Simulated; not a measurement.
## HfS3 (layers cut from the bulk crystal): G0W0 under other settings

A base run on HfS3 (layers cut from the bulk crystal), then changed inputs.

Main program and level: unnamed code; G0W0 on PBEsol, plane waves, PAW; PAW set soft_1.

### Step 1. The starting structure

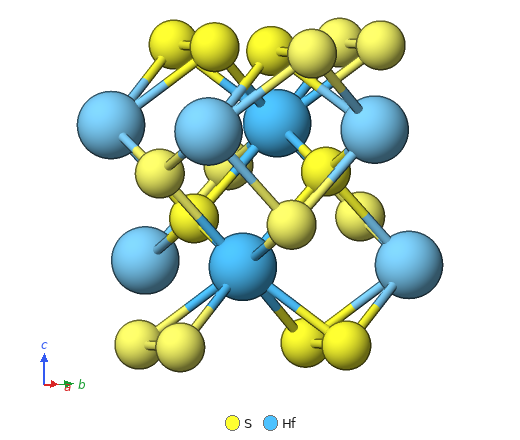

Start, viewed from the side, with the c axis up; sulfur yellow, hafnium blue. Some periodic images of atoms are drawn too.

The cell holds 8 atoms: 6 S and 2 Hf. Its edges and angles: a = 4.992 Å, b = 3.539 Å, c = 34.800 Å, α = 90.0°, β = 90.0°, γ = 90.0°. It derives from HfS3. Vacuum lies along c.

The structure was relaxed with PBEsol-D3(BJ). The runs that relaxed it are not among those shown. Spin-orbit coupling is left out unless a step names it. The Coulomb interaction is cut off across the vacuum.

### Step 2. The base run: 4×4×1 mesh, 195 empty bands, screening to 27 eV, PAW set soft_1 files

G0W0 replaces the xc potential by the self-energy, built once from these orbitals. Only a window of levels is corrected, while the sums run over the empty bands that the input names. This step takes PAW set soft_1 files.

Contents of input.yaml:

```yaml
crystal:
  lattice:
    - [4.9917651798, 0.0, 0.0]
    - [0.0, 3.5386691292, 0.0]
    - [0.0, 0.0, 34.8]
  atoms:
    - { symbol: S, position: [0.4648247669, 0.75, 0.4163416915] }
    - { symbol: S, position: [0.8839803999, 0.75, 0.4163493427] }
    - { symbol: Hf, position: [0.6743789987, 0.25, 0.4605706274] }
    - { symbol: S, position: [0.1743810998, 0.25, 0.4861492344] }
    - { symbol: S, position: [0.6743778502, 0.75, 0.5138507656] }
    - { symbol: Hf, position: [0.1743799513, 0.75, 0.5394293726] }
    - { symbol: S, position: [0.9647785501, 0.25, 0.5836506573] }
    - { symbol: S, position: [0.3839341831, 0.25, 0.5836583085] }
  periodic: [true, true, false]
kpoints:
  mp_grid: { grid: [4, 4, 1] }
hamiltonian:
  xc: pbesol
  pseudopotentials: { kind: paw, paw: { folder: soft_1 }, xc_functional: pbe }
scf:
  occupations: { method: fixed }
gw:
  n_empty_bands: 195
  ecut_chi: 27.0
  qp_bands: [v2, c2]
  qp_kpoints: band_edges
  screening: { model: contour_deformation }
```

Launch:

```console
$ dft run input.yaml --threads 4 --pin off --max-ram 17510MiB --backend cpu --events-out ev --progress --plain --runs-dir out
```

Numbers of over 12 decimals in the logs are rounded to 6 here.

The log of the run:

```text
Engine: dft, x86_64-unknown-linux-gnu
Pseudopotentials: kind: paw
Pseudopotential: S, paw, valence charge 6, recommended cutoff 420 eV (normal), soft_1/S.paw
Pseudopotential: Hf, paw, valence charge 26, recommended cutoff 420 eV (normal), soft_1/Hf.paw
Functional definition: PBEsol
  exchange = pbesol_x
  correlation = pbesol_c
Crystal: 8 atoms, lattice volume = 614.714 Å³
Basis set: ecut = 420 eV, 12035 PW (Γ)
Bands: 53, of which v1, the nominal top of the filled ones, is band 44 counted from 1 (43 counted from 0)
Symmetry: 4 space group operations
Space group: P21/m (ITA 11), of the structure as read, at distance tolerance 8.5e-5 Å
k-points: 9 of 16
Non-local potential: S, projectors of the file, l = 0: 2, l = 1: 2, l = 2: 1
Non-local potential: Hf, projectors of the file, l = 0: 3, l = 1: 2, l = 2: 2, l = 3: 3
PAW form: soft (Blöchl's): semilocal exchange-correlation on the pseudo side does not see the compensation charge
PAW frozen core: S, regenerated for the run's functional, and the local potential with it (the file was generated under x = pbe(κ = 0.804, μ = 0.219515), c = pbe(β = 0.066725))
PAW frozen core: Hf, regenerated for the run's functional, and the local potential with it (the file was generated under x = pbe(κ = 0.804, μ = 0.219515), c = pbe(β = 0.066725))
PAW one-centre angular grid: S, 110 points (default); XC on 64 Gauss nodes
PAW one-centre angular grid: Hf, 590 points (default); XC on 64 Gauss nodes
Initial density: superposition of atomic densities (neutral atoms: chi_scale 0, normalization atom)
Initial wavefunctions: pseudopotential atomic-orbital guess
Functional: x = pbesol(κ = 0.804, μ = 0.123457), c = pbesol(β = 0.046)
SCF iter   1: F=—  HF=-36518.189008 eV  |F-HF|=—  |Δ(HF+E_count)|=         —  Δρ=2.32e-2  dr2=4.42e0  ethr=3.10e-3  ⟨swp⟩=7.1  Hψ=2441  notcnv=0  defer=63
preconditioner: auto → Resta (q_TF=auto, 1.973 Å⁻¹)  ε∞=2.2  [insulator: Δε(μ)=1.279 eV  Ē_g=11.373 eV  n_scr=72 (ndim 8)  ℏωp=12.7 eV  f_vac=0.726  ε∞_Penn≈2.2  vacuum switching on, ρ_ref=9.4e-3 e/Å³]
SCF iter   2: F=—  HF=-36516.953687 eV  |F-HF|=—  |Δ(HF+E_count)|=    1.24e0  Δρ=1.01e-2  dr2=4.50e-1  ethr=3.10e-3  ⟨swp⟩=4.3  Hψ=1203  notcnv=0  defer=61
SCF iter   3: F=—  HF=-36516.867314 eV  |F-HF|=—  |Δ(HF+E_count)|=   8.64e-2  Δρ=3.93e-3  dr2=9.21e-2  ethr=5.12e-4  ⟨swp⟩=3.4  Hψ=932  notcnv=0  defer=63
SCF iter   4: F=—  HF=-36516.851848 eV  |F-HF|=—  |Δ(HF+E_count)|=   1.55e-2  Δρ=1.41e-3  dr2=1.13e-2  ethr=1.05e-4  ⟨swp⟩=4.1  Hψ=1114  notcnv=0  defer=62
SCF iter   5: F=—  HF=-36516.851725 eV  |F-HF|=—  |Δ(HF+E_count)|=   1.23e-4  Δρ=3.34e-4  dr2=2.12e-3  ethr=1.28e-5  ⟨swp⟩=4.4  Hψ=1036  notcnv=0  defer=63
[...]
E_aug_tail   = 0.000184  (compensation charges beyond the density's cutoff)
  E_ewald      = 119714.640470
  E_core_change = 2.873809  (= ΣΔE_core)
  E_smearing   = -0.000000  (= −TS)
  E_closure    = -0.000000  (closes the sum)
  Σ components = -36516.851588   (vs F -36516.851588, Δ=0.00e0)
--- Band table (eV; the first three rows and the last of 9) ---
  k-point 0: bands = [... 40 lower, -6.2783, -6.1389, -5.9426, -5.8820, -4.9441, -4.1279, -1.9950 (-1.9950°), -1.8943 (-1.8943°), ... 5 higher]
  k-point 1: bands = [... 40 lower, -7.0561, -6.8992, -6.5935, -6.5163, -3.3054, -2.8956, -1.8947, -1.7685, ... 5 higher]
  k-point 2: bands = [... 40 lower, -7.7684, -7.7684, -6.7336, -6.7336, -2.2265, -2.2265, -1.6072, -1.6072, ... 5 higher]
  k-point 8: bands = [... 40 lower, -7.5646, -7.5646, -7.0159, -7.0159, -4.4422, -4.4422, -2.2627, -2.2627, ... 5 higher]
  ° read free of the cell's end (the report's vacuum.weakly_bound_levels)
--- G₀W₀: contour deformation, 7 samples at zero and on the imaginary axis and 1 off it, 16 q-points, 195 empty bands' worth ---
  eigenvalues of the whole cell's RPA ε∞ on this k-mesh (on a slab, of 1 + 4πα/V) = 1.2061, 3.2189, 3.7808; static W/v taken at q = 0 is 0.480336
  bands read: the sum over 239 bands ends inside a degenerate multiplet in 4 slots, whose members it reads at an even weight; the widest, k=6: bands 239 to 241 (counted from 1) at 1/3 each
  gw.qp_kpoints: band_edges: 4 of 9 stored k-points solved, in 1 pass; an edge of the gap read off the rows below is read off those points alone
    valence top: of the k-points left out ik 4 came nearest to being solved in a further pass, in band 44 (counted from 1, as in the quasiparticle table): it holds the edge there only if its correction is more favourable than any solved in that band by at least 0.684 eV; those differ by 0.129 eV
    conduction bottom: of the k-points left out ik 8 came nearest to being solved in a further pass, in band 45 (counted from 1, as in the quasiparticle table): it holds the edge there only if its correction is more favourable than any solved in that band by at least 0.502 eV; those differ by 0.067 eV
    ik  band        ε_KS         Σx   Σc(E_QP)       V_xc       Z   E_QP_lin       E_QP  E_QP is
     0    43     -5.9426   -18.5964     2.2262   -16.4415  0.7610    -5.8714    -5.8713  root
     0    44     -5.8820   -18.9164     2.5043   -16.4557  0.7612    -5.8385    -5.8384  root
     0    45     -4.9441    -9.4621    -3.5859   -14.1625  0.7714    -3.7841    -3.8296  root
     0    46     -4.1279   -10.0511    -3.8991   -15.1337  0.7626    -2.8754    -2.9444  root
     3    43     -6.1518   -18.6034     2.3692   -16.2175  0.7532    -6.1685    -6.1685  root
     3    44     -5.8160   -18.7909     2.3826   -16.4416  0.7590    -5.7828    -5.7828  root
     3    45     -4.6071    -9.7663    -3.6930   -14.6045  0.7679    -3.4028    -3.4620  root
     3    46     -4.0968   -10.2030    -3.8559   -15.2426  0.7618    -2.8455    -2.9132  root
[...]
7    43     -6.8300   -17.9429     2.4724   -15.3849  0.7438    -6.9158    -6.9156  root
     7    44     -6.8298   -17.9428     2.4723   -15.3849  0.7438    -6.9156    -6.9154  root
     7    45     -4.5374   -10.3645    -3.2212   -14.7673  0.7579    -3.2913    -3.3557  root
     7    46     -4.5374   -10.3645    -3.2212   -14.7673  0.7579    -3.2913    -3.3557  root
[key lines of the parts left out:]
SCF converged after 10 iterations
Free energy (F): -36516.851588 eV
Fermi energy:    -5.816041 eV
```

Wall time 55 s (4 threads of Intel Xeon 6975P-C (Granite Rapids), shared host); peak memory 2.1 GiB.

The column dr2 measures how far the density is from self-consistency, as an energy; F and HF (Harris–Foulkes) agree once it is small.

Numbers from this step:

```yaml
bands_summed: 239
plane_waves_in_the_screening_matrix: 207
q_points_in_the_mesh: 16
g0w0_gap_on_the_mesh: 1.953 eV
k_of_the_valence_top: 0.25, 0, 0
k_of_the_conduction_bottom: 0, 0, 0
starting_gap_on_the_mesh: 0.8720 eV
z_at_the_valence_top: 0.7590
z_at_the_conduction_bottom: 0.7714
least_direct_g0w0_gap_on_the_computed_points: 2.009 eV
```

The gap on the mesh goes from 0.87 eV to 1.95 eV, a correction of +1.08 eV. Between the two edge states, bare exchange in place of the xc potential would open the gap by 7.05 eV, and correlation takes back 5.97 eV.

### Step 3. Variant: frequency model

Edit input.yaml of step 2 so:

```diff
@@ -27,2 +27,2 @@
   qp_kpoints: band_edges
-  screening: { model: contour_deformation }
+  screening: { model: godby_needs }
```

The log of the run:

```text
[...]
Crystal: 8 atoms, lattice volume = 614.714 Å³
Basis set: ecut = 420 eV, 12035 PW (Γ)
Bands: 53, of which v1, the nominal top of the filled ones, is band 44 counted from 1 (43 counted from 0)
[... 1 set-up line as in the run before ...]
[...]
k-points: 9 of 16
[...]
SCF iter   1: F=—  HF=-36518.189008 eV  |F-HF|=—  |Δ(HF+E_count)|=         —  Δρ=2.32e-2  dr2=4.42e0  ethr=3.10e-3  ⟨swp⟩=7.1  Hψ=2441  notcnv=0  defer=63
[...]
SCF iter  10: F=-36516.851588 eV  HF=-36516.851588 eV  |F-HF|=7.79e-9  |Δ(HF+E_count)|=   2.54e-8  Δρ=1.10e-6  dr2=1.34e-8  ethr=1.14e-10  ⟨swp⟩=21.7  Hψ=2711  notcnv=0
SCF 1 converged in 10 iterations: F = -36516.851588 eV  dr2 = 1.34e-8
[...]
NSCF: frozen V_eff on 9 k-points
G₀W₀ screening: q 1/9
[... further progress lines ...]
SCF converged after 10 iterations
Free energy (F): -36516.851588 eV
[...]
Internal energy: -36516.851588 eV  (E = F + TS)
E sigma→0 (E₀):  -36516.851588 eV
Fermi energy:    -5.816041 eV
[...]
--- Band table (eV; the first three rows and the last of 9) ---
  k-point 0: bands = [... 40 lower, -6.2783, -6.1389, -5.9426, -5.8820, -4.9441, -4.1279, -1.9950 (-1.9950°), -1.8943 (-1.8943°), ... 5 higher]
  k-point 1: bands = [... 40 lower, -7.0561, -6.8992, -6.5935, -6.5163, -3.3054, -2.8956, -1.8947, -1.7685, ... 5 higher]
  k-point 2: bands = [... 40 lower, -7.7684, -7.7684, -6.7336, -6.7336, -2.2265, -2.2265, -1.6072, -1.6072, ... 5 higher]
  k-point 8: bands = [... 40 lower, -7.5646, -7.5646, -7.0159, -7.0159, -4.4422, -4.4422, -2.2627, -2.2627, ... 5 higher]
  ° read free of the cell's end (the report's vacuum.weakly_bound_levels)
--- G₀W₀: ω_p = 32.1648 eV, 16 q-points, 195 empty bands' worth ---
[...]
GN-PPA: 243982/607207 pairs with Re ω̃² < 0 across q-mesh
[...]
0    43     -5.9426   -18.5964     2.2289   -16.4415  0.8041    -5.8686    -5.8686  root
     0    44     -5.8820   -18.9164     2.5136   -16.4557  0.8031    -5.8292    -5.8292  root
     0    45     -4.9441    -9.4621    -3.5402   -14.1625  0.8121    -3.7742    -3.7839  root
     0    46     -4.1279   -10.0511    -3.8069   -15.1337  0.8085    -2.8391    -2.8523  root
     3    43     -6.1518   -18.6034     2.3629   -16.2175  0.7994    -6.1748    -6.1748  root
     3    44     -5.8160   -18.7909     2.3886   -16.4416  0.8016    -5.7768    -5.7768  root
     3    45     -4.6071    -9.7663    -3.6244   -14.6045  0.8105    -3.3821    -3.3933  root
     3    46     -4.0968   -10.2030    -3.7630   -15.2426  0.8081    -2.8078    -2.8203  root
[...]
7    43     -6.8300   -17.9429     2.4443   -15.3849  0.7972    -6.9439    -6.9437  root
     7    44     -6.8298   -17.9428     2.4442   -15.3849  0.7971    -6.9436    -6.9434  root
     7    45     -4.5374   -10.3645    -3.1322   -14.7673  0.8023    -3.2558    -3.2667  root
     7    46     -4.5374   -10.3645    -3.1322   -14.7673  0.8023    -3.2558    -3.2667  root
```

Elapsed: 46 s, on 4 threads; peak memory 2.1 GiB; 2.9 min of CPU time.

The G0W0 gap on the mesh is 1.993 eV.

Against the base:

| setting | base | variant |
| --- | --- | --- |
| frequency model | contour deformation | plasmon pole |

| quantity | variant | base |
| --- | --- | --- |
| starting gap on the mesh | 0.872 | 0.872 |
| G0W0 gap on the mesh | 1.993 | 1.953 |
| least direct G0W0 gap on the computed points | 2.045 | 2.009 |
| Z at the valence top | 0.802 | 0.759 |
| Z at the conduction bottom | 0.812 | 0.771 |

### Step 4. Summary of results

```yaml
base: 1.95 eV, 55 s
frequency_model: 1.99 eV, 46 s
```

Frequency model: the gap moves by +0.04 eV. All runs here use a coarse mesh and modest cutoffs; they test settings and are not final values. Mesh or cutoff lie under what a gap needs, so these runs test behaviour and cost; their gaps are not to be quoted. The mesh in the plane is coarse for a sheet; gap and any exciton binding can still move on denser ones. The many-body steps are scalar-relativistic: spin-orbit coupling is not in them.

[Paths, hosts, dates, memory and timing lines, banners, echoed tables and standing remarks are left out of the program output.]

[Logs are printed without paths, hosts, clocks, repeated set-up lines and the standing remarks that a program may print on its own settings, such as how far it seeks lower states.]

[Runs of the session that timed out or met a known fault of the program may be left out.]

[Cells called generated may have been cut or substituted from an entry of the Crystallography Open Database or the Materials Project.]

[Hosts, paths, dates, database ids (printed as entryN), source tags and the programs' standing remarks are cut or masked in the printed files.]
